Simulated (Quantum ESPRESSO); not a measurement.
# Monolayer T-PbI2, strain +3 %: surface electronic structure, part 2 of 3

Wanted: the bands by layer, the work function or ionisation potential, and valence spectra of monolayer T-PbI2, strain +3 %. Spin–orbit coupling is left out of the bands unless a step names it.

Quantum ESPRESSO 7.5; DFT, PBEsol, plane waves, ultrasoft GBRV pseudopotentials, scalar-relativistic.

So far, gap on the k-mesh (eV): step 2 (relaxing the atoms) 2.30.

## 3. Self-consistent run

The self-consistent run comes first.

Input file scf.in:

```
&control
  calculation = 'scf'
  prefix = 'pes'
  outdir = './tmp'
  pseudo_dir = './pp'
  tprnfor = .true.
/
&system
  ibrav = 0
  nat = 3
  ntyp = 2
  ecutwfc = 40.0
  ecutrho = 200.0
  occupations = 'smearing'
  nbnd = 23
  smearing = 'fd'
  degauss = 0.00147
/
&electrons
  conv_thr = 1.8e-08
  mixing_beta = 0.3
  electron_maxstep = 120
  mixing_mode = 'local-TF'
/
ATOMIC_SPECIES
I 126.9045 i_pbesol_v1.uspp.F.UPF
Pb 207.2000 pb_pbesol_v1.uspp.F.UPF
CELL_PARAMETERS angstrom
 4.691650200 0.000000000 0.000000000
 -2.345825100 4.063086370 0.000000000
 0.000000000 0.000000000 18.697811840
ATOMIC_POSITIONS crystal
I 0.333333330 0.666666670 0.593932770
Pb 0.000000000 0.000000000 0.500000000
I 0.666666670 0.333333330 0.406067230
K_POINTS automatic
6 6 1 0 0 0
```

Run with:

```bash
$ OMP_NUM_THREADS=1 mpirun -n 4 pw.x -nk 4 -in scf.in > scf.out
```

Log:

```text
[banner, memory and clock lines left out]
Program PWSCF v.7.5 starts

          URL

     Message from routine setup:
     using ibrav=0 with symmetry is DISCOURAGED, use correct ibrav instead

     G-vector sticks info

     bravais-lattice index     =            0
     lattice parameter (alat)  =       8.8659  a.u.
     unit-cell volume          =    2405.2990 (a.u.)^3
     number of atoms/cell      =            3
     number of atomic types    =            2
     number of electrons       =        28.00
     number of Kohn-Sham states=           23
     kinetic-energy cutoff     =      40.0000  Ry
     charge density cutoff     =     200.0000  Ry
     scf convergence threshold =      1.8E-08
     mixing beta               =       0.3000
     number of iterations used =            8  local-TF  mixing
     Exchange-correlation= SLA  PW   PSX  PSC
                           (   1   4  10   8   0   0   0)

     celldm(1)=   8.865934  celldm(2)=   0.000000  celldm(3)=   0.000000
     celldm(4)=   0.000000  celldm(5)=   0.000000  celldm(6)=   0.000000

     crystal axes: (cart. coord. in units of alat)
               a(1) = (   1.000000   0.000000   0.000000 )
               a(2) = (  -0.500000   0.866025   0.000000 )
               a(3) = (   0.000000   0.000000   3.985338 )

     reciprocal axes: (cart. coord. in units 2 pi/alat)
               b(1) = (  1.000000  0.577351 -0.000000 )
               b(2) = (  0.000000  1.154701  0.000000 )
               b(3) = (  0.000000 -0.000000  0.250920 )

     PseudoPot. # 1 for I  read from file:
     ./pp/i_pbesol_v1.uspp.F.UPF
     Pseudo is Ultrasoft + core correction, Zval =  7.0
     Generated by new atomic code, or converted to UPF format
     Using radial grid of  893 points,  6 beta functions with:
                l(1) =   0
                l(2) =   0
                l(3) =   1
                l(4) =   1
                l(5) =   2
                l(6) =   2
     Q(r) pseudized with  8 coefficients,  rinner =    1.500   1.500   1.500
                                                       1.500   1.500

     PseudoPot. # 2 for Pb read from file:
     ./pp/pb_pbesol_v1.uspp.F.UPF
     Pseudo is Ultrasoft + core correction, Zval = 14.0
     Generated by new atomic code, or converted to UPF format
     Using radial grid of  899 points,  6 beta functions with:
                l(1) =   0
                l(2) =   0
                l(3) =   1
                l(4) =   1
                l(5) =   2
                l(6) =   2
     Q(r) pseudized with  6 coefficients,  rinner =    1.000   1.000   1.000
                                                       1.000   1.000

     atomic species   valence    mass     pseudopotential
     I                 7.00   126.90450     I ( 1.00)
     Pb               14.00   207.20000     Pb( 1.00)

     12 Sym. Ops., with inversion, found

   Cartesian axes

     site n.     atom                  positions (alat units)
         1        I      tau(   1) = (  -0.0000000   0.5773500   2.3670228  )
         2        Pb     tau(   2) = (   0.0000000   0.0000000   1.9926690  )
         3        I      tau(   3) = (   0.5000000   0.2886750   1.6183152  )

     number of k points=     7  Fermi-Dirac smearing, width (Ry)=  0.0015
                       cart. coord. in units 2pi/alat
        k(    1) = (   0.0000000   0.0000000   0.0000000), wk =   0.0555556
        k(    2) = (   0.0000000   0.1924502   0.0000000), wk =   0.3333333
        k(    3) = (   0.0000000   0.3849004   0.0000000), wk =   0.3333333
        k(    4) = (   0.0000000  -0.5773505   0.0000000), wk =   0.1666667
        k(    5) = (   0.1666667   0.2886753   0.0000000), wk =   0.3333333
        k(    6) = (   0.1666667   0.4811254   0.0000000), wk =   0.6666667
        k(    7) = (   0.3333333   0.5773505   0.0000000), wk =   0.1111111

     Dense  grid:   114735 G-vectors     FFT dimensions: (  40,  40, 160)

     Smooth grid:    82193 G-vectors     FFT dimensions: (  36,  36, 144)

     Check: negative core charge=   -0.000004

     Initial potential from superposition of free atoms

     starting charge      27.9977, renormalised to      28.0000

     negative rho (up, down):  1.818E-02 0.000E+00
     Starting wfcs are   17 randomized atomic wfcs +    6 random wfcs

     per-process dynamical memory:    78.2 Mb

     Self-consistent Calculation

     iteration #  1     ecut=    40.00 Ry     beta= 0.30
     Davidson diagonalization with overlap
     ethr =  1.00E-02,  avg # of iterations =  9.0

     Threshold (ethr) on eigenvalues was too large:
     Diagonalizing with lowered threshold

     Davidson diagonalization with overlap
     ethr =  1.83E-04,  avg # of iterations =  4.1

     negative rho (up, down):  1.775E-02 0.000E+00

     total energy              =    -294.28452129 Ry
     estimated scf accuracy    <       0.04991096 Ry

     iteration #  2     ecut=    40.00 Ry     beta= 0.30
     Davidson diagonalization with overlap
     ethr =  1.78E-04,  avg # of iterations =  1.0

     negative rho (up, down):  1.665E-02 0.000E+00

     total energy              =    -294.27183671 Ry
     estimated scf accuracy    <       0.03153386 Ry

     iteration #  3     ecut=    40.00 Ry     beta= 0.30
     Davidson diagonalization with overlap
     ethr =  1.13E-04,  avg # of iterations =  2.0

     negative rho (up, down):  1.816E-02 0.000E+00

     total energy              =    -294.27633330 Ry
     estimated scf accuracy    <       0.00110812 Ry

     iteration #  4     ecut=    40.00 Ry     beta= 0.30
     Davidson diagonalization with overlap
     ethr =  3.96E-06,  avg # of iterations =  7.9

     negative rho (up, down):  1.939E-02 0.000E+00

     total energy              =    -294.27631907 Ry
     estimated scf accuracy    <       0.00021763 Ry

     iteration #  5     ecut=    40.00 Ry     beta= 0.30
     Davidson diagonalization with overlap
     ethr =  7.77E-07,  avg # of iterations =  4.1

     negative rho (up, down):  1.934E-02 0.000E+00

     total energy              =    -294.27638905 Ry
     estimated scf accuracy    <       0.00005035 Ry

     iteration #  6     ecut=    40.00 Ry     beta= 0.30
     Davidson diagonalization with overlap
     ethr =  1.80E-07,  avg # of iterations =  4.6

     negative rho (up, down):  1.924E-02 0.000E+00

     total energy              =    -294.27639910 Ry
     estimated scf accuracy    <       0.00002115 Ry

     iteration #  7     ecut=    40.00 Ry     beta= 0.30
     Davidson diagonalization with overlap
     ethr =  7.55E-08,  avg # of iterations =  2.3

     negative rho (up, down):  1.837E-02 0.000E+00

     total energy              =    -294.27639129 Ry
     estimated scf accuracy    <       0.00000948 Ry

     iteration #  8     ecut=    40.00 Ry     beta= 0.30
     Davidson diagonalization with overlap
     ethr =  3.38E-08,  avg # of iterations =  2.0

     negative rho (up, down):  1.817E-02 0.000E+00

     total energy              =    -294.27639140 Ry
     estimated scf accuracy    <       0.00000295 Ry

     iteration #  9     ecut=    40.00 Ry     beta= 0.30
     Davidson diagonalization with overlap
     ethr =  1.05E-08,  avg # of iterations =  2.9

     negative rho (up, down):  1.781E-02 0.000E+00

     total energy              =    -294.27639106 Ry
     estimated scf accuracy    <       0.00000153 Ry

     iteration # 10     ecut=    40.00 Ry     beta= 0.30
     Davidson diagonalization with overlap
     ethr =  5.46E-09,  avg # of iterations =  2.0

     negative rho (up, down):  1.777E-02 0.000E+00

     total energy              =    -294.27639134 Ry
     estimated scf accuracy    <       0.00000008 Ry

     iteration # 11     ecut=    40.00 Ry     beta= 0.30
     Davidson diagonalization with overlap
     ethr =  2.78E-10,  avg # of iterations =  5.6

     negative rho (up, down):  1.771E-02 0.000E+00

     total energy              =    -294.27639145 Ry
     estimated scf accuracy    <       0.00000004 Ry

     iteration # 12     ecut=    40.00 Ry     beta= 0.30
     Davidson diagonalization with overlap
     ethr =  1.35E-10,  avg # of iterations =  1.3

     negative rho (up, down):  1.770E-02 0.000E+00

     End of self-consistent calculation

          k = 0.0000 0.0000 0.0000 ( 10205 PWs)   bands (ev):

   -18.7384 -18.7384 -18.7344 -18.7172 -18.7172 -14.7301 -14.1503  -9.3822
    -3.8550  -3.8550  -3.7264  -3.6012  -3.6012  -3.4108  -0.6569   0.4204
     0.4204   2.6651   3.0607   3.4486   4.4831   4.7717   4.7717

          k = 0.0000 0.1925 0.0000 ( 10257 PWs)   bands (ev):

   -18.7482 -18.7376 -18.7320 -18.7177 -18.7144 -14.6211 -14.0983  -9.5407
    -4.6216  -4.1829  -4.0474  -3.6949  -3.5237  -3.0283  -0.1142   0.5899
     0.7077   3.0317   3.1661   3.8000   3.9723   4.7503   4.8410

          k = 0.0000 0.3849 0.0000 ( 10276 PWs)   bands (ev):

   -18.7677 -18.7372 -18.7285 -18.7172 -18.7075 -14.3575 -14.0124  -9.9088
    -5.4065  -4.5920  -4.4548  -3.6390  -3.5593  -3.2267   0.2206   1.1528
     1.4699   3.0912   3.6633   3.9523   4.6213   4.8510   5.4183

          k = 0.0000-0.5774 0.0000 ( 10300 PWs)   bands (ev):

   -18.7773 -18.7374 -18.7279 -18.7159 -18.7037 -14.1685 -14.0094 -10.1192
    -5.7094  -4.7555  -4.5184  -3.6228  -3.5965  -3.4540   0.3211   1.3066
     1.6980   2.8932   4.6857   4.6975   4.8981   5.1309   5.6384

          k = 0.1667 0.2887 0.0000 ( 10267 PWs)   bands (ev):

   -18.7598 -18.7401 -18.7284 -18.7179 -18.7099 -14.4328 -14.0283  -9.8073
    -5.0601  -4.9052  -4.1596  -3.7982  -3.5560  -2.9881   0.4426   0.8575
     1.1940   3.3270   3.5452   3.8376   4.1582   4.5339   5.1980

          k = 0.1667 0.4811 0.0000 ( 10300 PWs)   bands (ev):

   -18.7699 -18.7436 -18.7259 -18.7162 -18.7068 -14.1833 -13.9937 -10.1098
    -5.5314  -5.0841  -4.6145  -3.7945  -3.5676  -3.0907   0.7957   1.1720
     1.5902   3.3022   4.2586   4.5535   4.6167   5.0899   5.5624

          k = 0.3333 0.5774 0.0000 ( 10311 PWs)   bands (ev):

   -18.7586 -18.7586 -18.7235 -18.7121 -18.7121 -14.0371 -14.0371 -10.2120
    -5.3651  -5.3651  -5.0152  -3.6891  -3.6891  -2.9587   1.2722   1.2722
     1.5928   4.0417   4.3850   4.3850   4.8928   5.4527   5.4527

     the Fermi energy is    -1.9165 ev

!    total energy              =    -294.27639145 Ry
     estimated scf accuracy    <          2.3E-09 Ry
     smearing contrib. (-TS)   =       0.00000000 Ry
     internal energy E=F+TS    =    -294.27639145 Ry

     The total energy is F=E-TS. E is the sum of the following terms:
     one-electron contribution =    -528.19593404 Ry
     hartree contribution      =     271.66336492 Ry
     xc contribution           =    -158.73051016 Ry
     ewald contribution        =     120.98668783 Ry

     convergence has been achieved in  12 iterations

     negative rho (up, down):  1.770E-02 0.000E+00

     Forces acting on atoms (cartesian axes, Ry/au):

     atom    1 type  1   force =     0.00000000   -0.00000000    0.00162461
     atom    2 type  2   force =    -0.00000000    0.00000000    0.00000000
     atom    3 type  1   force =     0.00000000    0.00000000   -0.00162461

     Total force =     0.002298     Total SCF correction =     0.000046

     XML data file, charge density, pseudopotentials, collected wavefunctions

                                        0.00s GPU  (     123 calls)
```

Wall time 42 s (4 MPI ranks of Intel Xeon at 2.70GHz, shared host).

This step gave:

```
free energy  : -4003.8343 eV
Fermi energy : -1.917 eV
```

## 4. Planar potential and vacuum level

pp.x writes the bare plus Hartree potential and average.x takes its planar mean, whose flat part in the vacuum is the vacuum level.

Input file pp.in:

```
&inputpp
  prefix = 'pes'
  outdir = './tmp'
  filplot = 'v.dat'
  plot_num = 11
/
```

Input file average.in:

```
1
v.dat
1.0
400
3
3.779
```

Run with:

```bash
$ OMP_NUM_THREADS=1 pp.x -in pp.in > pp.out
$ OMP_NUM_THREADS=1 average.x < average.in > average.out
```

Log:

```text
[banner, memory and clock lines left out]
Program POST-PROC v.7.5 starts

          URL

     ./tmp/pes.save/

     IMPORTANT: XC functional enforced from input :
     Exchange-correlation= PBESOL
                           (   1   4  10   8   0   0   0)
     Any further DFT definition will be discarded
     Please, verify this is what you really want

     G-vector sticks info

     Check: negative core charge=   -0.000004

     negative rho (up, down):  1.770E-02 0.000E+00

     Calling punch_plot, plot_num =  11
     Writing data to file  v.dat
     Message from routine chdens:
     namelist plot not found or invalid, exiting
```

Wall time 5 s (1 MPI rank).

This step gave:

| Property | Result |
| --- | --- |
| ionisation potential, upper face | 6.457 eV |
| upper vacuum level less the lowest empty level (Kohn–Sham affinity) | 4.155 eV |
| ionisation potential, lower face | 6.457 eV |

From the valence-band maximum. Table of planar mean, electrostatic potential by z:

```
z (Å)  planar mean, electrostatic potential (eV)
    0                                       6.46
    1                                       6.46
    2                                       6.46
    3                                       6.46
    4                                       6.46
    5                                       6.44
    6                                       6.08
    7                                     -0.829
    8                                      -4.86
    9                                      -4.60
   10                                      -1.91
   11                                      -7.14
   12                                       3.32
   13                                       6.30
   14                                       6.45
   15                                       6.46
   16                                       6.46
   17                                       6.46
   18                                       6.46
```

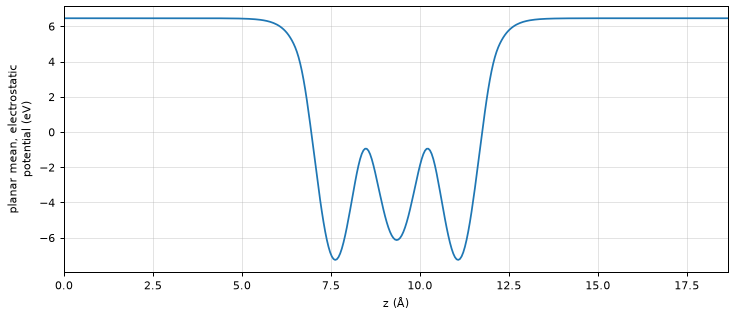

Planar mean, electrostatic potential against z.

(Continued in part 3 of 3.)

[Logs are printed without paths, hosts, clocks, repeated set-up lines and the standing remarks that a program may print on its own settings, such as how far it seeks lower states.]

[Hosts, paths, dates, database ids (printed as entryN), source tags and the programs' standing remarks are cut or masked in the printed files.]

[Maps of the electrostatic potential energy from the unnamed code leave out the sawtooth potential of an applied field or a dipole correction, so their vacuum need not be flat; work functions include it.]
